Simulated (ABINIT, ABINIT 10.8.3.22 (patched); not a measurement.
**MgO (Fm-3m): changed settings of a GW run in ABINIT**

A base run on MgO (Fm-3m), then changed inputs.

Calculated with ABINIT 10.8.3.22 (patched build); PBEsol and many-body steps on it, plane waves.

### 1. The structure

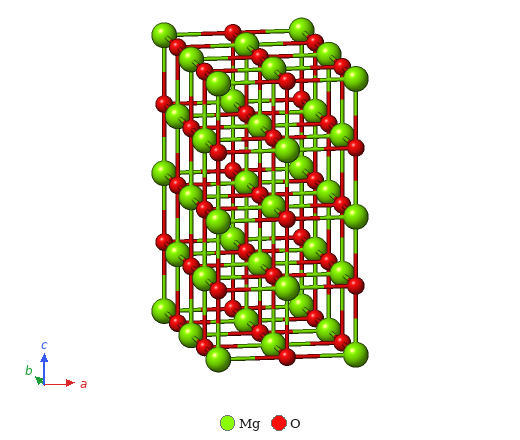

The cell as given, slightly off an axis (magnesium green, oxygen red). 1×2×2 cells are drawn. This picture shows the conventional cell, with its axes. Some periodic images of atoms are drawn too.

The cell and positions are those that the Materials Project relaxed with its own functionals (PBE, PBE+U or r2SCAN), kept fixed.

### 2. Screening, 4×4×4 mesh, 19 bands, screening to 108.8 eV

This step: ABINIT 10.8.3.22 (patched build); RPA screening on PBEsol, plane waves, norm-conserving pseudopotentials.

The RPA dielectric matrix is built and inverted for each q.

run.abi reads:

```
acell 3*1.0 Angstrom
rprim 
  -0.000000000000 2.097001392700 2.097001392700
  2.097001392700 -0.000000000000 2.097001392700
  2.097001392700 2.097001392700 -0.000000000000
ntypat 2
znucl 12 8
natom 2
typat 1 2
xred 
  0.000000000000 0.000000000000 0.000000000000
  0.500000000000 0.500000000000 0.500000000000
pp_dirpath "pseudos"
pseudos "Mg.upf, O.upf"
ecut 38
ngkpt 4 4 4
nshiftk 1
shiftk 0 0 0
kptopt 1
chksymbreak 0
istwfk *1
occopt 1
irdwfk 1
optdriver 3
nband 19
ecuteps 4
inclvkb 2
awtr 1
symchi 1
indata_prefix "in"
outdata_prefix "out"
tmpdata_prefix "tmp"
```

Launch:

```console
$ abinit run.abi > log
```

The program printed:

```text
.Version 10.8.3.22 of ABINIT. v10.8.2 released Aug 2026.

 Symmetries : space group Fm -3 m (#225); Bravais cF (face-center cubic)
[... echo of the input left out ...]
== DATASET  1 ==================================================================
-   mpi_nproc: 1, omp_nthreads: -1 (-1 if OMP is not activated)

--- !DatasetInfo
iteration_state: {dtset: 1, }
dimensions: {natom: 2, nkpt: 8, mband: 19, nsppol: 1, nspinor: 1, nspden: 1, mpw: 1411, }
cutoff_energies: {ecut:  38.0, pawecutdg:  -1.0, }
electrons: {nelect:   1.60000000E+01, charge:   0.00000000E+00, occopt:   1.00000000E+00, tsmear:   1.00000000E-02, }

 SCREENING: Calculation of the susceptibility and dielectric matrices

 Based on a program developped by R.W. Godby, V. Olevano, G. Onida, and L. Reining.
 Incorporated in ABINIT by V. Olevano, G.-M. Rignanese, and M. Torrent.
.Using double precision arithmetic ; gwpc =  8

[... cell and pseudopotentials left out ...]
--------------------------------------------------------------------------------

 ==== K-mesh for the wavefunctions ====
 Number of points in the irreducible wedge :     8
[... list of points left out ...]
 Together with 48 symmetry operations and time-reversal symmetry
 yields    64 points in the full Brillouin Zone.

 ==== Q-mesh for the screening function ====
 Number of points in the irreducible wedge :     8
[... list of points left out ...]
 Together with 48 symmetry operations and time-reversal symmetry
 yields    64 points in the full Brillouin Zone.

 setmesh: FFT mesh size selected  =    24x   24x   24
          total number of points  =        13824

 vcoul_init : cutoff-mode = AUXILIARY_FUNCTION
 q-points for optical limit:   1
     1)      0.000010    0.000020    0.000030

- screening: taking advantage of time-reversal symmetry
- Maximum band index for partially occupied states nbvw = 8
- Remaining bands to be divided among processors   nbcw = 11
- Number of bands treated by each node ~11

 Number of electrons calculated from density =   16.0000; Expected =   16.0000
 average of density, n =  0.128557
 r_s =    1.2291
 omega_plasma =   34.5863 [eV]

 calculating chi0 at frequencies [eV] :
  1    0.000000E+00    0.000000E+00
  2    0.000000E+00    3.458631E+01

--------------------------------------------------------------------------------
  q-point number  1        q = ( 0.000000, 0.000000, 0.000000) [r.l.u.]
--------------------------------------------------------------------------------
[... chi0 elements left out ...]
 For q-point:  0.000010 0.000020 0.000030
  dielectric constant =   3.2372
  dielectric constant without local fields =   3.4266

  Average fulfillment of the sum rule on Im[epsilon] for q-point    1 :     16.28  [%]
[... wings left out ...]
  q-point number  2        q = ( 0.250000, 0.000000, 0.000000) [r.l.u.]
--------------------------------------------------------------------------------
[... chi0 elements left out ...]
  Average fulfillment of the sum rule on Im[epsilon] for q-point    2 :     37.11  [%]

 [... 6 further q-points ...]
```

Wall time 4.5 s (1 MPI rank of Arm Neoverse V1, shared host); peak memory 0.1 GiB.

This step gave:

| Property | Result |
| --- | --- |
| ε∞ with local fields, on this mesh, along the program's q direction | 3.237 |
| the same without local fields | 3.427 |
| plasma frequency | 34.59 eV |
| plane waves in the screening matrix | 59 |

Local fields lower ε∞ by 6 %. On a Γ-centred mesh this coarse the value itself is usually too large, while a short band sum pulls it down.

### 3. Base

The self-energy is evaluated for the states that the input lists, and the levels follow from it, in one-shot runs by the linearised quasiparticle equation.

This step: G0W0 on PBEsol, plane waves, norm-conserving pseudopotentials.

Changes to run.abi since step 2:

```diff
@@ -23,8 +23,15 @@
 irdwfk 1
-optdriver 3
+optdriver 4
 nband 19
+gwcalctyp 0
+ecutsigx 38
+symsigma 1
+nkptgw 1
+kptgw 
+  0.0000000000 0.0000000000 0.0000000000
+bdgw 
+  6 12
 ecuteps 4
-inclvkb 2
-awtr 1
-symchi 1
+irdscr 1
+ppmodel 1
 indata_prefix "in"
```

Launch:

```console
$ abinit run.abi > log
```

The program printed:

```text
.Version 10.8.3.22 of ABINIT. v10.8.2 released Aug 2026.

 Symmetries : space group Fm -3 m (#225); Bravais cF (face-center cubic)
[... echo of the input left out ...]
== DATASET  1 ==================================================================
-   mpi_nproc: 1, omp_nthreads: -1 (-1 if OMP is not activated)

--- !DatasetInfo
iteration_state: {dtset: 1, }
dimensions: {natom: 2, nkpt: 8, mband: 19, nsppol: 1, nspinor: 1, nspden: 1, mpw: 1411, }
cutoff_energies: {ecut:  38.0, pawecutdg:  -1.0, }
electrons: {nelect:   1.60000000E+01, charge:   0.00000000E+00, occopt:   1.00000000E+00, tsmear:   1.00000000E-02, }

 SIGMA: Calculation of the GW corrections

 Based on a program developped by R.W. Godby, V. Olevano, G. Onida, and L. Reining.
 Incorporated in ABINIT by V. Olevano, G.-M. Rignanese, and M. Torrent.
.Using double precision arithmetic ; gwpc =  8

[... cell and pseudopotentials left out ...]
--------------------------------------------------------------------------------

 ==== K-mesh for the wavefunctions ====
 Number of points in the irreducible wedge :     8
[... list of points left out ...]
 Together with 48 symmetry operations and time-reversal symmetry
 yields    64 points in the full Brillouin Zone.

 ==== Q-mesh for screening function ====
 Number of points in the irreducible wedge :     8
[... list of points left out ...]
 Together with 48 symmetry operations and time-reversal symmetry
 yields    64 points in the full Brillouin Zone.

 vcoul_init : cutoff-mode = AUXILIARY_FUNCTION
 q-points for optical limit:   1
     1)      0.000010    0.000020    0.000030
 setmesh: FFT mesh size selected  =    32x   32x   32
          total number of points  =        32768

 Number of electrons calculated from density =   16.0000; Expected =   16.0000
 average of density, n =  0.128557
 r_s =    1.2291
 omega_plasma =   34.5863 [eV]

 === KS Band Gaps ===
  >>>> For spin  1
   Minimum direct gap =   4.7906 [eV], located at k-point      :   0.0000  0.0000  0.0000
   Fundamental gap    =   4.7906 [eV], Top of valence bands at :   0.0000  0.0000  0.0000
                                       Bottom of conduction at :   0.0000  0.0000  0.0000
 SIGMA fundamental parameters:
 PLASMON POLE MODEL  1
 number of plane-waves for SigmaX                 1411
 number of plane-waves for SigmaC and W             59
 number of plane-waves for wavefunctions          1411
 number of bands                                    19
 number of independent spin polarizations            1
 number of spinorial components                      1
 number of k-points in IBZ                           8
 number of q-points in IBZ                           8
 number of symmetry operations                      48
 number of k-points in BZ                           64
 number of q-points in BZ                           64
 number of frequencies for dSigma/dE                 9
 frequency step for dSigma/dE [eV]                0.25
 number of omega for Sigma on real axis              0
 max omega for Sigma on real axis  [eV]           0.00
 zcut for avoiding poles [eV]                     0.10

 EPSILON^-1 parameters (SCR file):
 dimension of the eps^-1 matrix on file             59
 dimension of the eps^-1 matrix used                59
 number of plane-waves for wavefunctions          1411
 number of bands                                    19
 number of q-points in IBZ                           8
 number of frequencies                               2
 number of real frequencies                          1
 number of imag frequencies                          1

 matrix elements of self-energy operator (all in [eV])

 Perturbative Calculation

--- !SelfEnergy_ee
iteration_state: {dtset: 1, }
kpoint     : [   0.000,    0.000,    0.000, ]
spin       : 1
KS_gap     :    4.791
QP_gap     :    7.207
Delta_QP_KS:    2.417
data: !SigmaeeData |
     Band     E0 <VxcDFT>   SigX SigC(E0)      Z dSigC/dE  Sig(E)    E-E0       E
        6   4.726 -19.932 -25.529   4.670   0.807  -0.239 -20.681  -0.749   3.977
        7   4.726 -19.932 -25.529   4.670   0.807  -0.239 -20.681  -0.749   3.977
        8   4.726 -19.932 -25.529   4.670   0.807  -0.239 -20.681  -0.749   3.977
        9   9.517 -13.775  -8.863  -2.960   0.854  -0.170 -12.107   1.667  11.184
       10  20.587  -9.931  -3.721  -3.615   0.866  -0.155  -7.684   2.247  22.834
       11  20.587  -9.931  -3.721  -3.615   0.866  -0.155  -7.684   2.247  22.834
       12  20.587  -9.931  -3.721  -3.615   0.866  -0.155  -7.684   2.247  22.834

== END DATASET(S) ==============================================================
================================================================================

 -outvars: echo values of variables after computation  --------
           etotal      0.0000000000E+00
            nband          19
             nkpt           8
          spgroup         225
 [... the other variables as echoed above ...]

 Calculation completed.
```

The job ended after 2.1 s (1 MPI rank; peak memory 0.11 GiB).

Numbers from this step:

| Property | Result |
| --- | --- |
| G0W0 gap on the points computed | 7.207 eV |
| starting gap on the mesh | 4.791 eV |
| k of the valence top | 0, 0, 0 |
| k of the conduction bottom | 0, 0, 0 |
| Z at the valence top | 0.807 |
| Z at the conduction bottom | 0.854 |
| least direct G0W0 gap on the computed points | 7.207 eV |

The gap on the mesh goes from 4.79 eV to 7.21 eV, a correction of +2.42 eV.

### 4. Scissors in G

Changes to run.abi since step 3:

```diff
@@ -36,2 +36,3 @@
 ppmodel 1
+mbpt_sciss 1.0 eV
 indata_prefix "in"
```

Launch:

```console
$ abinit run.abi > log
```

The program printed:

```text
.Version 10.8.3.22 of ABINIT. v10.8.2 released Aug 2026.

 Symmetries : space group Fm -3 m (#225); Bravais cF (face-center cubic)
[... echo of the input left out ...]
== DATASET  1 ==================================================================
-   mpi_nproc: 1, omp_nthreads: -1 (-1 if OMP is not activated)

--- !DatasetInfo
iteration_state: {dtset: 1, }
dimensions: {natom: 2, nkpt: 8, mband: 19, nsppol: 1, nspinor: 1, nspden: 1, mpw: 1411, }
cutoff_energies: {ecut:  38.0, pawecutdg:  -1.0, }
electrons: {nelect:   1.60000000E+01, charge:   0.00000000E+00, occopt:   1.00000000E+00, tsmear:   1.00000000E-02, }

 SIGMA: Calculation of the GW corrections

 Based on a program developped by R.W. Godby, V. Olevano, G. Onida, and L. Reining.
 Incorporated in ABINIT by V. Olevano, G.-M. Rignanese, and M. Torrent.
.Using double precision arithmetic ; gwpc =  8

[... cell and pseudopotentials left out ...]
--------------------------------------------------------------------------------

 ==== K-mesh for the wavefunctions ====
 Number of points in the irreducible wedge :     8
[... list of points left out ...]
 Together with 48 symmetry operations and time-reversal symmetry
 yields    64 points in the full Brillouin Zone.

 ==== Q-mesh for screening function ====
 Number of points in the irreducible wedge :     8
[... list of points left out ...]
 Together with 48 symmetry operations and time-reversal symmetry
 yields    64 points in the full Brillouin Zone.

 vcoul_init : cutoff-mode = AUXILIARY_FUNCTION
 q-points for optical limit:   1
     1)      0.000010    0.000020    0.000030
 setmesh: FFT mesh size selected  =    32x   32x   32
          total number of points  =        32768

 Number of electrons calculated from density =   16.0000; Expected =   16.0000
[...]
number of frequencies for dSigma/dE                 9
 frequency step for dSigma/dE [eV]                0.25
 number of omega for Sigma on real axis              0
 max omega for Sigma on real axis  [eV]           0.00
 zcut for avoiding poles [eV]                     0.10
 scissor energy [eV]                              1.00

 EPSILON^-1 parameters (SCR file):
 dimension of the eps^-1 matrix on file             59
 dimension of the eps^-1 matrix used                59
 number of plane-waves for wavefunctions          1411
 number of bands                                    19
 number of q-points in IBZ                           8
 number of frequencies                               2
 number of real frequencies                          1
 number of imag frequencies                          1

 matrix elements of self-energy operator (all in [eV])

 Perturbative Calculation

--- !SelfEnergy_ee
iteration_state: {dtset: 1, }
kpoint     : [   0.000,    0.000,    0.000, ]
spin       : 1
KS_gap     :    4.791
QP_gap     :    7.308
Delta_QP_KS:    2.518
data: !SigmaeeData |
     Band     E0 <VxcDFT>   SigX SigC(E0)      Z dSigC/dE  Sig(E)    E-E0       E
        6   4.726 -19.932 -25.529   4.697   0.808  -0.237 -20.659  -0.728   3.998
        7   4.726 -19.932 -25.529   4.697   0.808  -0.237 -20.659  -0.728   3.998
        8   4.726 -19.932 -25.529   4.697   0.808  -0.237 -20.659  -0.728   3.998
        9   9.517 -13.775  -8.863  -2.989   0.855  -0.169 -11.985   1.790  11.306
       10  20.587  -9.931  -3.721  -3.621   0.866  -0.155  -7.555   2.376  22.963
       11  20.587  -9.931  -3.721  -3.621   0.866  -0.155  -7.555   2.376  22.963
       12  20.587  -9.931  -3.721  -3.621   0.866  -0.155  -7.555   2.376  22.963

== END DATASET(S) ==============================================================
================================================================================

 -outvars: echo values of variables after computation  --------
           etotal      0.0000000000E+00
            nband          19
             nkpt           8
          spgroup         225
 [... the other variables as echoed above ...]

 Calculation completed.
```

Run time: 2.2 s. Hardware: 1 MPI rank; peak memory 0.11 GiB.

Numbers from this step:

```
G0W0 gap on the points computed              : 7.308 eV
starting gap on the mesh                     : 4.791 eV
k of the valence top                         : 0, 0, 0
k of the conduction bottom                   : 0, 0, 0
Z at the valence top                         : 0.808
Z at the conduction bottom                   : 0.855
least direct G0W0 gap on the computed points : 7.308 eV
```

### 5. Exchange cutoff

Changes to run.abi since step 4:

```diff
@@ -26,3 +26,3 @@
 gwcalctyp 0
-ecutsigx 38
+ecutsigx 11.4
 symsigma 1
@@ -36,3 +36,2 @@
 ppmodel 1
-mbpt_sciss 1.0 eV
 indata_prefix "in"
```

Launch:

```console
$ abinit run.abi > log
```

The program printed:

```text
.Version 10.8.3.22 of ABINIT. v10.8.2 released Aug 2026.

 Symmetries : space group Fm -3 m (#225); Bravais cF (face-center cubic)
[... echo of the input left out ...]
== DATASET  1 ==================================================================
-   mpi_nproc: 1, omp_nthreads: -1 (-1 if OMP is not activated)

--- !DatasetInfo
iteration_state: {dtset: 1, }
dimensions: {natom: 2, nkpt: 8, mband: 19, nsppol: 1, nspinor: 1, nspden: 1, mpw: 1411, }
cutoff_energies: {ecut:  38.0, pawecutdg:  -1.0, }
electrons: {nelect:   1.60000000E+01, charge:   0.00000000E+00, occopt:   1.00000000E+00, tsmear:   1.00000000E-02, }

 SIGMA: Calculation of the GW corrections

 Based on a program developped by R.W. Godby, V. Olevano, G. Onida, and L. Reining.
 Incorporated in ABINIT by V. Olevano, G.-M. Rignanese, and M. Torrent.
.Using double precision arithmetic ; gwpc =  8

[... cell and pseudopotentials left out ...]
--------------------------------------------------------------------------------

 ==== K-mesh for the wavefunctions ====
 Number of points in the irreducible wedge :     8
[... list of points left out ...]
 Together with 48 symmetry operations and time-reversal symmetry
 yields    64 points in the full Brillouin Zone.

 ==== Q-mesh for screening function ====
 Number of points in the irreducible wedge :     8
[... list of points left out ...]
 Together with 48 symmetry operations and time-reversal symmetry
 yields    64 points in the full Brillouin Zone.

 vcoul_init : cutoff-mode = AUXILIARY_FUNCTION
 q-points for optical limit:   1
     1)      0.000010    0.000020    0.000030
 setmesh: FFT mesh size selected  =    24x   24x   24
          total number of points  =        13824

 Number of electrons calculated from density =   16.0000; Expected =   16.0000
[...]
number of q-points in BZ                           64
 number of frequencies for dSigma/dE                 9
 frequency step for dSigma/dE [eV]                0.25
 number of omega for Sigma on real axis              0
 max omega for Sigma on real axis  [eV]           0.00
 zcut for avoiding poles [eV]                     0.10

 EPSILON^-1 parameters (SCR file):
 dimension of the eps^-1 matrix on file             59
 dimension of the eps^-1 matrix used                59
 number of plane-waves for wavefunctions          1411
 number of bands                                    19
 number of q-points in IBZ                           8
 number of frequencies                               2
 number of real frequencies                          1
 number of imag frequencies                          1

 matrix elements of self-energy operator (all in [eV])

 Perturbative Calculation

--- !SelfEnergy_ee
iteration_state: {dtset: 1, }
kpoint     : [   0.000,    0.000,    0.000, ]
spin       : 1
KS_gap     :    4.791
QP_gap     :    7.140
Delta_QP_KS:    2.350
data: !SigmaeeData |
     Band     E0 <VxcDFT>   SigX SigC(E0)      Z dSigC/dE  Sig(E)    E-E0       E
        6   4.726 -19.932 -25.216   4.670   0.807  -0.239 -20.428  -0.496   4.229
        7   4.726 -19.932 -25.216   4.670   0.807  -0.239 -20.428  -0.497   4.229
        8   4.726 -19.932 -25.216   4.670   0.807  -0.239 -20.428  -0.496   4.229
        9   9.517 -13.775  -8.646  -2.960   0.854  -0.170 -11.922   1.853  11.370
       10  20.587  -9.931  -3.704  -3.615   0.866  -0.155  -7.669   2.262  22.849
       11  20.587  -9.931  -3.704  -3.615   0.866  -0.155  -7.669   2.262  22.849
       12  20.587  -9.931  -3.704  -3.615   0.866  -0.155  -7.669   2.262  22.849

== END DATASET(S) ==============================================================
================================================================================

 -outvars: echo values of variables after computation  --------
           etotal      0.0000000000E+00
            nband          19
             nkpt           8
          spgroup         225
 [... the other variables as echoed above ...]

 Calculation completed.
```

It took 2 s on 1 MPI rank; peak memory 0.1 GiB.

Numbers from this step:

| Property | Result |
| --- | --- |
| G0W0 gap on the points computed | 7.141 eV |
| starting gap on the mesh | 4.791 eV |
| k of the valence top | 0, 0, 0 |
| k of the conduction bottom | 0, 0, 0 |
| Z at the valence top | 0.807 |
| Z at the conduction bottom | 0.854 |
| least direct G0W0 gap on the computed points | 7.141 eV |

### 6. No symmetry in the self-energy

Changes to run.abi since step 5:

```diff
@@ -26,4 +26,4 @@
 gwcalctyp 0
-ecutsigx 11.4
-symsigma 1
+ecutsigx 38
+symsigma 0
 nkptgw 1
```

Launch:

```console
$ abinit run.abi > log
```

The program printed:

```text
.Version 10.8.3.22 of ABINIT. v10.8.2 released Aug 2026.

 Symmetries : space group Fm -3 m (#225); Bravais cF (face-center cubic)
[... echo of the input left out ...]
== DATASET  1 ==================================================================
-   mpi_nproc: 1, omp_nthreads: -1 (-1 if OMP is not activated)

--- !DatasetInfo
iteration_state: {dtset: 1, }
dimensions: {natom: 2, nkpt: 8, mband: 19, nsppol: 1, nspinor: 1, nspden: 1, mpw: 1411, }
cutoff_energies: {ecut:  38.0, pawecutdg:  -1.0, }
[...]
10  20.587  -9.931  -3.721  -3.614   0.868  -0.152  -7.678   2.253  22.840
       11  20.587  -9.931  -3.721  -3.616   0.864  -0.157  -7.689   2.242  22.829
       12  20.587  -9.931  -3.721  -3.615   0.866  -0.155  -7.684   2.247  22.834

== END DATASET(S) ==============================================================
================================================================================

 -outvars: echo values of variables after computation  --------
           etotal      0.0000000000E+00
            nband          19
             nkpt           8
          spgroup         225
 [... the other variables as echoed above ...]

 Calculation completed.
```

Elapsed: 5.5 s, on 1 MPI rank; peak memory 0.11 GiB.

Numbers from this step:

| Item | Value |
| --- | --- |
| G0W0 gap on the points computed | 7.205 eV |
| starting gap on the mesh | 4.791 eV |
| k of the valence top | 0, 0, 0 |
| k of the conduction bottom | 0, 0, 0 |
| least direct G0W0 gap on the computed points | 7.205 eV |

Against G0W0 in ABINIT (4×4×4 mesh, 19 bands, screening to 108.8 eV, Godby-Needs plasmon pole), the gap moves by −0.002 eV.

(Part 1 of 2 ends here.)

[Paths, hosts, dates, memory and timing lines, banners, echoed tables and standing remarks are left out of the program output.]

[Logs are printed without paths, hosts, clocks, repeated set-up lines and the standing remarks that a program may print on its own settings, such as how far it seeks lower states.]

[Runs of the session that timed out or met a known fault of the program may be left out.]

[Hosts, paths, dates, database ids (printed as entryN), source tags and the programs' standing remarks are cut or masked in the printed files.]

[G0W0 gaps are taken among the corrected bands and points alone; a level outside them can change the order at an edge.]

[Where the unnamed code stands beside ABINIT at settings called matched, ABINIT's density can come from a denser mesh and the files from another edition; pairs whose starting gaps differed by over 0.03 eV were left out, so agreement reads better than it is.]
